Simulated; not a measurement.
**Single-point calculation, with input and output: SnO2**

SnO2 (6 atoms in the cell), computed with DFT PBE+D3(BJ), scalar-relativistic, plane waves, PAW, no spin polarisation.

The structure derives from an entry of the Crystallography Open Database. Figures and captions count atoms from 1; the log counts them from 0 in places.

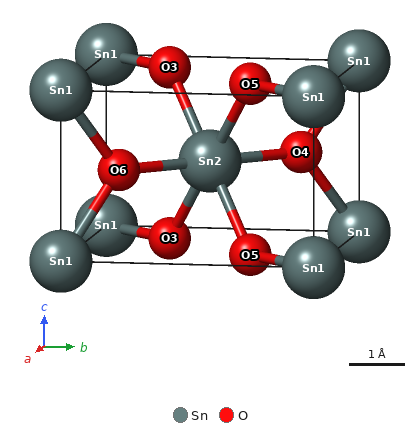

*The input geometry (ball-and-stick view of the cell of the calculation, seen slightly off an axis; atoms are numbered from 1 in the order of the input). An atom can appear more than once, as a periodic image.*

Near neighbours in the periodic cell (some may lie outside the picture): Sn has 6 O at 2.05 to 2.06 Å; O has 3 Sn at 2.05 to 2.06 Å.

### The input
```yaml
crystal:
  lattice:
    - [4.73735, 0.0, 0.0]
    - [0.0, 4.73735, 0.0]
    - [0.0, 0.0, 3.1864]
  atoms:
    - { symbol: Sn, position: [0.0, 0.0, 0.0] }
    - { symbol: Sn, position: [0.5, 0.5, 0.5] }
    - { symbol: O, position: [0.30562, 0.30562, 0.0] }
    - { symbol: O, position: [0.19438, 0.80562, 0.5] }
    - { symbol: O, position: [0.69438, 0.69438, 0.0] }
    - { symbol: O, position: [0.80562, 0.19438, 0.5] }
basis:
  ecutwfc: 420
kpoints:
  mp_grid: { grid: [4, 4, 6] }
hamiltonian:
  xc: pbe
  dispersion: d3bj
scf:
  occupations: { method: gaussian, width: 0.1 }
output:
  forces: true
  stress: true
  eigenvalues: true
```

Hardware: 4 threads of Arm Neoverse V2, 24 GiB of memory available, shared host.

Run as:
```bash
dft run input.yaml --threads 4 --pin off --max-ram 10240MiB --backend cpu --events-out ev --progress --plain --runs-dir out
```

### The program's output
```
Engine: dft, aarch64-unknown-linux-gnu
Pseudopotentials: kind: paw
Pseudopotential: Sn, paw, valence charge 14, recommended cutoff 420 eV (normal), Sn.paw
Pseudopotential: O, paw, valence charge 6, recommended cutoff 420 eV (normal), O.paw
Functional definition: PBE
  parameter kappa = 0.804
  parameter beta = 0.06672455060314922
  exchange = pbe_x(kappa = kappa, mu = beta*pi^2/3)
  correlation = pbe_c(beta = beta)
Crystal: 6 atoms, lattice volume = 71.511 Å³
Basis set: ecut = 420 eV, 1411 PW (Γ), exchange–correlation on 64×64×48 points (8 copies of the dense FFT grid, shifted against one another)
Bands: 32, of which v1, the nominal top of the filled ones, is band 26 counted from 1 (25 counted from 0)
Symmetry: 16 space group operations
Space group: P42/mnm (ITA 136), of the structure as read, at distance tolerance 4.2e-5 Å
k-points: 24 of 96
Non-local potential: Sn, projectors of the file, l = 0: 2, l = 1: 2, l = 2: 2, l = 3: 2
Non-local potential: O, projectors of the file, l = 0: 2, l = 1: 2, l = 2: 1
PAW form: soft (Blöchl's): semilocal exchange-correlation on the pseudo side does not see the compensation charge
PAW one-centre angular grid: Sn, 590 points (default); XC on 64 Gauss nodes
PAW one-centre angular grid: O, 110 points (default); XC on 64 Gauss nodes
Initial density: superposition of atomic densities (neutral atoms: chi_scale 0, normalization atom), corrected by the library's trained network
Initial wavefunctions: pseudopotential atomic-orbital guess
Functional: x = pbe(κ = 0.804, μ = 0.2195149727645171), c = pbe(β = 0.06672455060314922)
SCF iter   1: F=—  HF=-14319.181382 eV  |F-HF|=—  |Δ(HF+E_count)|=         —  Δρ=1.08e-3  dr2=2.72e-4  ethr=1.77e-3  ⟨swp⟩=5.7  Hψ=3323  notcnv=0  defer=1
preconditioner: auto → Resta (q_TF=auto, 2.587 Å⁻¹)  ε∞=3.6  [insulator: Δε(μ)=1.253 eV  Ē_g=19.765 eV  σ=0.100 eV  W_gap=1.00  n_scr=18 (ndim 8)  ℏωp=31.7 eV  f_vac=0.026  D(μ)=0.00/eV (n_scr^D=0)  ε∞_Penn≈3.6]
SCF iter   2: F=—  HF=-14319.183251 eV  |F-HF|=—  |Δ(HF+E_count)|=   1.87e-3  Δρ=5.84e-4  dr2=7.76e-5  ethr=5.23e-7  ⟨swp⟩=2.8  Hψ=1643  notcnv=0  defer=1
SCF iter   3: F=—  HF=-14319.183535 eV  |F-HF|=—  |Δ(HF+E_count)|=   2.84e-4  Δρ=2.01e-4  dr2=1.97e-5  ethr=1.49e-7  ⟨swp⟩=3.0  Hψ=1336  notcnv=0
automatic band count: iteration 3 solves 31 bands in place of 32: the levels show a gap, and the empty bands left out lie too high to hold charge; the band table lists the bands solved (type scf.n_extra_bands for more)
SCF iter   4: F=—  HF=-14319.183552 eV  |F-HF|=—  |Δ(HF+E_count)|=   1.75e-5  Δρ=4.35e-5  dr2=7.16e-7  ethr=3.80e-8  ⟨swp⟩=2.0  Hψ=1017  notcnv=0
iter 5 did not close the SCF: its close was put off for the readings that it lacked (scf_convergence_deferred on its scf_iter line)
SCF iter   5: F=-14319.183554 eV  HF=-14319.183553 eV  |F-HF|=2.16e-7  |Δ(HF+E_count)|=   1.16e-6  Δρ=1.46e-5  dr2=7.73e-8  ethr=1.38e-9  ⟨swp⟩=2.0  Hψ=1253  notcnv=0
SCF iter   6: F=-14319.183554 eV  HF=-14319.183554 eV  |F-HF|=7.70e-9  |Δ(HF+E_count)|=   2.28e-7  Δρ=3.32e-6  dr2=4.23e-9  ethr=1.49e-10  ⟨swp⟩=5.7  Hψ=3253  notcnv=0
SCF 1 converged in 6 iterations: F = -14319.183554 eV  dr2 = 4.23e-9
  greatest PAW one-centre occupation: 0.996 electrons in one spin orbital (limit 2), on the Sn atom at site 1 (counted from 0), in its partial waves of l = 2
SCF converged after 6 iterations
Free energy (F): -14319.183554 eV
Harris-Foulkes:  -14319.183554 eV  (|F-HF|=7.70e-9)
Internal energy: -14319.183554 eV  (E = F + TS)
E sigma→0 (E₀):  -14319.183554 eV
Fermi energy:    10.163618 eV
--- Per-component energies (eV) ---
  E_band       = -114.349715
  E_kinetic    = 1085.161664
  E_local      = -2855.583085  (includes V_loc(G=0)·N_el)
  E_nonlocal   = 134.884738
  E_hartree    = 1488.580691
  E_xc         = -1054.916115
  E_vxc        = -564.015509  (∫ρ·V_xc dr)
  E_paw        = -8930.440832  (= ΣΔE_a)
  E_vpaw       = -891.969055  (= ΣTr[D̂ρ^β])
  E_aug_tail   = 0.010016  (compensation charges beyond the density's cutoff)
  E_ewald      = -4185.540041
  E_disp       = -1.340588  (pairwise vdW)
  E_smearing   = -0.000000  (= −TS)
  E_closure    = -0.000000  (closes the sum)
  Σ components = -14319.183554   (vs F -14319.183554, Δ=0.00e0)
--- Forces (eV/Å), atoms counted from 1 ---
  atom   1  Sn     0.00000000     0.00000000     0.00000000
  atom   2  Sn     0.00000000    -0.00000000     0.00000000
  atom   3  O     -0.02855779    -0.02855779     0.00000000
  atom   4  O      0.02855779    -0.02855779     0.00000000
  atom   5  O      0.02855779     0.02855779     0.00000000
  atom   6  O     -0.02855779     0.02855779     0.00000000
  max |Σ_I F_I| component: 3.47e-18 eV/Å
--- Stress (GPa, compression-positive) ---
        6.900649       0.000000       0.000000
        0.000000       6.900649       0.000000
        0.000000       0.000000       9.254220
  P = ⅓ Tr σ = 7.6852 GPa (76.852 kbar)
--- Band table (eV; the first three rows and the last of 24) ---
  k-point 0: bands = ["-11.5902", "-10.7967", "-10.5326", "-10.5067", "-10.5067", "-10.4367", "-10.3803", "-10.2911", "-10.2629", "-10.2629", "-9.4075", "-7.5751", "-7.5751", "-5.7238", "1.3781", "5.4536", "5.4536", "5.5973", "6.4168", "7.5403", "7.6420", "8.3044", "8.3044", "8.7565", "8.7565", "9.5373", "10.7899", "15.7553", "15.8858", "15.8858", "19.9884"]
  k-point 1: bands = ["-11.4622", "-10.7567", "-10.7567", "-10.6499", "-10.4828", "-10.4590", "-10.3693", "-10.2964", "-10.2964", "-10.2922", "-9.2526", "-7.1625", "-7.1625", "-5.9382", "1.3716", "5.3999", "5.7020", "5.7020", "6.0191", "6.5990", "7.3894", "7.3973", "7.3973", "8.7733", "8.7733", "9.3063", "12.2768", "16.2426", "16.9717", "16.9717", "18.7617"]
  k-point 2: bands = ["-11.1583", "-11.1506", "-11.1506", "-10.6245", "-10.3644", "-10.3499", "-10.3499", "-10.3430", "-10.3410", "-10.2986", "-8.6729", "-6.6166", "-6.4262", "-6.4262", "1.5464", "3.9245", "5.3169", "5.8349", "5.8349", "6.5185", "6.5185", "6.6126", "7.1170", "8.5414", "8.5414", "8.6850", "14.3204", "16.5071", "18.4084", "18.9715", "18.9715"]
  k-point 23: bands = ["-11.3281", "-11.3281", "-10.8595", "-10.8595", "-10.3780", "-10.3780", "-10.3094", "-10.3094", "-10.2674", "-10.2674", "-7.4775", "-7.4775", "-6.1552", "-6.1552", "1.5540", "1.5540", "4.5222", "4.5222", "6.9694", "6.9694", "7.1537", "7.1537", "8.5836", "8.5836", "8.7003", "8.7003", "14.3898", "14.3898", "18.4809", "18.4809", "20.5967"]
```

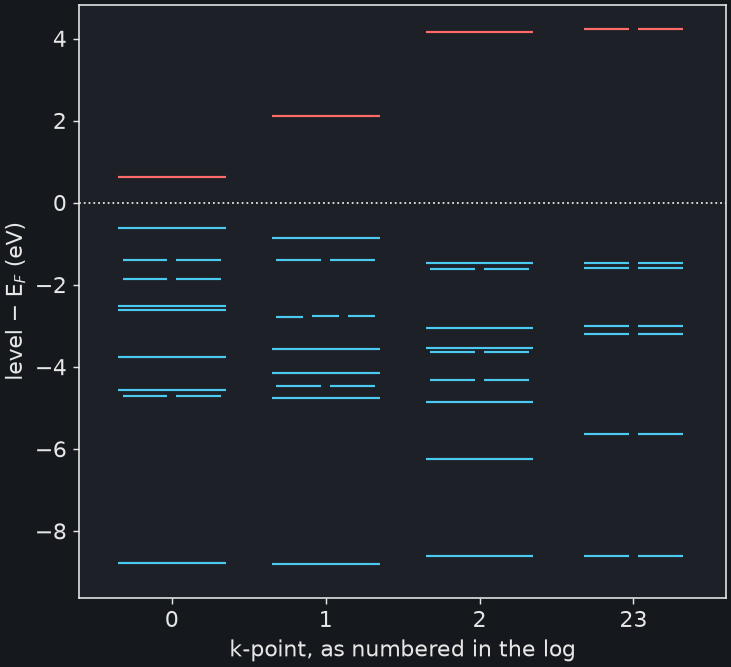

*Kohn–Sham levels near the Fermi level (dotted) at the few k-points that the log prints; levels within 0.02 eV of each other stand side by side.*

Among these points the highest filled and lowest empty levels are 1.25 eV apart, which is the gap on the mesh.

### Summary

```csv
quantity,value
outcome,converged
space group (tolerance 0.01 Å),P4₂/mnm (136)
electrons treated,52
free energy,−14319.1836 eV
Fermi energy,10.164 eV
gap on the k-point mesh,1.25 eV
pressure,7.69 GPa
largest force (length of the vector),0.040 eV/Å
wall time,0.85 s (CPU time 2.8 s)
peak memory,0.37 GiB
```

### Remarks

The cell is under a pressure of 7.7 GPa at this level, so it is not at its equilibrium volume.
